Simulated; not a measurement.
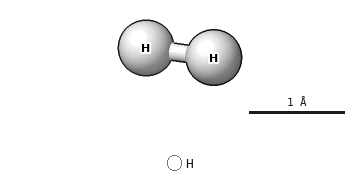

Figure 1. The structure as given in the input (ball-and-stick view, seen at a tilt). Bond lengths as drawn: H–H 0.75 Å.

## Geometry relaxation of H2

- system: H2
- method: RKS PBE0-D4/def2-TZVP

### Input
```yaml
crystal:
  periodic: [false, false, false]
  atoms:
    - {symbol: H, position_ang: [-0.338331, -1.977094, 0.335640]}
    - {symbol: H, position_ang: [0.223211, -2.131519, -0.135961]}
basis:
  gaussian: {orbitals: def2-TZVP}
hamiltonian: {xc: pbe0, dispersion: d4}
relax: {f_tol: 0.005, max_steps: 200}
```

Run as:
```bash
dft run in.yaml --threads 8 --pin off --events-out ev --progress --plain --max-ram 19148MiB
```

### What the program printed
```
Functional definition: PBE0
  name "PBE0"
  cite "Adamo & Barone, J. Chem. Phys. 110, 6158 (1999) doi:10.1063/1.478522"
  cite "Perdew, Burke & Ernzerhof, Phys. Rev. Lett. 77, 3865 (1996) doi:10.1103/PhysRevLett.77.3865"
  parent pbe
  parameter a = 0.25
  parameter kappa = 0.804
  parameter beta = 0.06672455060314922
  exchange = (1 - a)*pbe_x(kappa = kappa, mu = beta*pi^2/3) + a*exact_x
  correlation = pbe_c(beta = beta)
88 factors; their error is unknown
mean field evaluation 1: about -31.7050 eV, gradient 5.0e0 eV
mean field evaluation 2: about -31.7886 eV, gradient 7.3e-1 eV
mean field evaluation 4: about -31.7885 eV, gradient 5.9e-2 eV
mean field evaluation 8: about -31.7885 eV, gradient 1.7e-5 eV
mean field -31.78845958 eV, -1.1682043426 hartree, gradient 1.7e-5 eV, S^2 0.000000; 0 other end points of the search recorded, 0 dependent functions left out
the calculation of the forces begins
reference -31.78847547 eV, -1.1682049263 hartree; 1, 1 occupied and 11, 11 virtual orbitals, 88 factors
relax step   1: F+E_penalty+E_count = -31.79006727 eV  Δ(F+E_penalty+E_count) = +0.000e0 eV  max|allowed force component| = 8.764e-2 eV/Å  Δτ_max = 0.0000 Å  (15 SCF iters, accepted)
these checks for a lower state are left out or cut short: starts, cluster_reference, orbital_swaps, neighbouring_geometries, increment
88 factors; their error is unknown
mean field evaluation 16: about -31.7887 eV, gradient 8.2e-6 eV
mean field -31.78865266 eV, -1.1682114382 hartree, gradient 8.2e-6 eV, S^2 0.000000; 0 other end points of the search recorded, 0 dependent functions left out
the calculation of the forces begins
reference -31.78866853 eV, -1.1682120212 hartree; 1, 1 occupied and 11, 11 virtual orbitals, 88 factors
relax step   2: F+E_penalty+E_count = -31.79025922 eV  Δ(F+E_penalty+E_count) = -1.920e-4 eV  max|allowed force component| = 1.739e-3 eV/Å  Δτ_max = 0.0016 Å  (18 SCF iters, accepted)
88 factors; their error is unknown
mean field -31.78865266 eV, -1.1682114382 hartree, gradient 8.1e-6 eV, S^2 0.000000; 1 other end points of the search recorded, 0 dependent functions left out
the calculation of the forces begins
reference -31.78866853 eV, -1.1682120212 hartree; 1, 1 occupied and 11, 11 virtual orbitals, 88 factors
Total energy: -31.79027509 eV, -1.1682710612 hartree
Atom 0 at    -0.337129    -1.977425     0.334631 Å, force     0.001739    -0.000478    -0.001461 eV/Å
Atom 1 at     0.222009    -2.131188    -0.134952 Å, force    -0.001739     0.000478     0.001461 eV/Å
Dipole moment:     0.000000    -0.000000    -0.000000 e Å
```

### Trajectory as extended XYZ (Å, eV, eV/Å), 2 frames, from step=1 to step=2
```
2
Properties=species:S:1:pos:R:3:forces:R:3 step=1 energy=-31.79007
H    -0.3383   -1.9771    0.3356    0.0876  -0.0241  -0.0736
H     0.2232   -2.1315   -0.1360   -0.0876   0.0241   0.0736
2
Properties=species:S:1:pos:R:3:forces:R:3 step=2 energy=-31.79026
H    -0.3371   -1.9774    0.3346    0.0017  -0.0005  -0.0015
H     0.2220   -2.1312   -0.1350   -0.0017   0.0005   0.0015
```

### Results in brief

| quantity | value |
| --- | --- |
| outcome | converged |
| total energy | −31.7903 eV |
| mean-field energy | −31.7887 eV |
| dispersion energy | −0.0016 eV |
| SCF solution under orbital rotations | stable |
| largest force (length of the vector) at the end | 0.002 eV/Å |
| dipole moment | 0.00 D |
| hardware | 8 threads of Intel Xeon, 31 GiB of memory available, shared host |
| peak memory | 0.49 GiB |

The PBE0-D4/def2-TZVP relaxation behind this (2 atoms in its input) took 0.1 s of wall time on 8 threads of Intel Xeon 6975P-C. The machine was shared, and the program was a development build.
